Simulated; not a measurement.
## Run report: CH8Si2 (charge +1), single-point calculation

System: CH8Si2, charge +1, multiplicity 2.
Method: UKS CAM-B3LYP/6-31++G**.

Some settings of this run were made unusual or wrong on purpose. The geometry comes from this level: PBE-D4/def2-SVP. Figures and captions count atoms from 1; the log counts them from 0 in places.

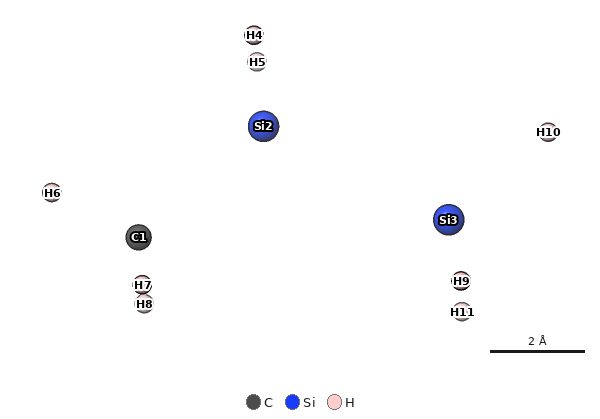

**Figure 1.** The structure (ball-and-stick view, seen on its broad side; atoms are numbered from 1 in the order of the input).

## The input
```yaml
crystal:
  periodic: [false, false, false]
  atoms:
    - {symbol: C, position_ang: [-0.366113, 3.279876, -0.225206]}
    - {symbol: Si, position_ang: [1.323050, 0.335605, 0.926030]}
    - {symbol: Si, position_ang: [-0.703802, -3.351487, -0.521500]}
    - {symbol: H, position_ang: [1.391658, 0.283081, 3.775383]}
    - {symbol: H, position_ang: [4.020882, 0.319788, 0.005445]}
    - {symbol: H, position_ang: [0.596295, 5.005212, 0.472756]}
    - {symbol: H, position_ang: [-2.346893, 3.315073, 0.455575]}
    - {symbol: H, position_ang: [-0.394058, 3.348042, -2.318738]}
    - {symbol: H, position_ang: [-3.377546, -3.466095, 0.455594]}
    - {symbol: H, position_ang: [0.665171, -5.692637, 0.343183]}
    - {symbol: H, position_ang: [-0.808663, -3.376477, -3.368520]}
basis:
  gaussian: {orbitals: "6-31++G**"}
total_charge: 1
magnetization: {spin_polarized: true, initial_magnetization: 1}
hamiltonian: {xc: {name: CAM-B3LYP}}
scf: {lower_state_search: light}
output: {forces: true}
```

Machine: 2 threads of Arm Neoverse N1, 77 GiB of memory available, shared host.

Launch command:
```bash
dft run in.yaml --threads 2 --pin off --events-out ev --progress --plain --max-ram 4352MiB
```

## What the program printed
```
Functional definition: CAM-B3LYP
  name "CAM-B3LYP"
  cite "Yanai, Tew & Handy, Chem. Phys. Lett. 393, 51 (2004) doi:10.1016/j.cplett.2004.06.011"
  cite "Iikura, Tsuneda, Yanai & Hirao, J. Chem. Phys. 115, 3540 (2001) doi:10.1063/1.1383587"
  cite "Becke, Phys. Rev. A 38, 3098 (1988) doi:10.1103/PhysRevA.38.3098"
  cite "Lee, Yang & Parr, Phys. Rev. B 37, 785 (1988) doi:10.1103/PhysRevB.37.785"
  cite "Vosko, Wilk & Nusair, Can. J. Phys. 58, 1200 (1980) doi:10.1139/p80-159"
  parameter alpha = 0.19
  parameter beta = 0.46
  parameter omega = 0.33/bohr
  parameter ac = 0.81
  # Exact exchange under (alpha + beta erf(omega r))/r, Becke's under what is left of 1/r.
  exchange = (1 - alpha - beta)*b88_x + beta*b88_x_sr(omega) + alpha*exact_x + beta*exact_x_lr(omega)
  correlation = (1 - ac)*vwn5_c + ac*lyp_c
985 factors; integrals over basis functions are off by at most 5.4e-4 eV
374 factors; integrals over basis functions are off by at most 4.4e-5 eV
mean field evaluation 1: about -16861.7030 eV, gradient 4.4e1 eV
mean field evaluation 2: about -16604.3728 eV, gradient 6.9e1 eV
mean field evaluation 4: about -16596.0610 eV, gradient 1.1e2 eV
mean field evaluation 8: about -16880.4665 eV, gradient 2.6e0 eV
mean field evaluation 16: about -16881.3870 eV, gradient 1.5e0 eV
mean field evaluation 32: about -16881.4430 eV, gradient 4.8e-2 eV
mean field evaluation 64: about -16880.5947 eV, gradient 6.3e-1 eV
mean field evaluation 96: about -16880.6507 eV, gradient 3.7e-1 eV
mean field evaluation 128: about -16876.6795 eV, gradient 7.1e0 eV
mean field evaluation 160: about -16881.1518 eV, gradient 2.7e0 eV
mean field -16881.44323689 eV, -620.3815963027 hartree, gradient 8.1e-9 eV, S^2 4.845767; 8 other end points of the search recorded, 0 dependent functions left out
the calculation of the forces begins
reference -16881.44356332 eV, -620.3816082986 hartree; 21, 20 occupied and 92, 93 virtual orbitals, 985 factors
Total energy: -16881.44356332 eV, -620.3816082986 hartree
Atom 0 at    -0.366113     3.279876    -0.225206 Å, force    -0.872227     1.542281    -0.595375 eV/Å
Atom 1 at     1.323050     0.335605     0.926030 Å, force     0.460867    -0.284953     0.317388 eV/Å
Atom 2 at    -0.703802    -3.351487    -0.521500 Å, force     0.293606    -0.304542     0.153502 eV/Å
Atom 3 at     1.391658     0.283081     3.775383 Å, force    -0.055388     0.031029    -0.651143 eV/Å
Atom 4 at     4.020882     0.319788     0.005445 Å, force    -0.630859     0.022971     0.173608 eV/Å
Atom 5 at     0.596295     5.005212     0.472756 Å, force    -0.917905    -1.601338    -0.665115 eV/Å
Atom 6 at    -2.346893     3.315073     0.455575 Å, force     1.832383    -0.010118    -0.640130 eV/Å
Atom 7 at    -0.394058     3.348042    -2.318738 Å, force     0.015871    -0.040912     1.940228 eV/Å
Atom 8 at    -3.377546    -3.466095     0.455594 Å, force     0.284780     0.016764    -0.180056 eV/Å
Atom 9 at     0.665171    -5.692637     0.343183 Å, force    -0.351163     0.618852    -0.216637 eV/Å
Atom 10 at    -0.808663    -3.376477    -3.368520 Å, force    -0.059964     0.009968     0.363730 eV/Å
Dipole moment:     0.005652    -0.721689     0.007537 e Å
```

## What the run reported

```json
{"quantity": "outcome", "value": "converged"}
{"quantity": "total energy", "value": "−16881.4436 eV"}
{"quantity": "⟨S²⟩", "value": "4.846"}
{"quantity": "SCF solution under orbital rotations", "value": "stable"}
{"quantity": "largest force (length of the vector)", "value": "1.962 eV/Å"}
{"quantity": "wall time", "value": "72 s (CPU time 2.3 min)"}
{"quantity": "peak memory", "value": "0.42 GiB"}
```

## What went wrong

A setting was made wrong on purpose: the coordinates are scaled as if typed in the wrong unit. The program still converged; that alone doesn't make its numbers results for the intended system. ⟨S²⟩ is 4.85 against 0.75 for a pure state: the solution is spin-contaminated.
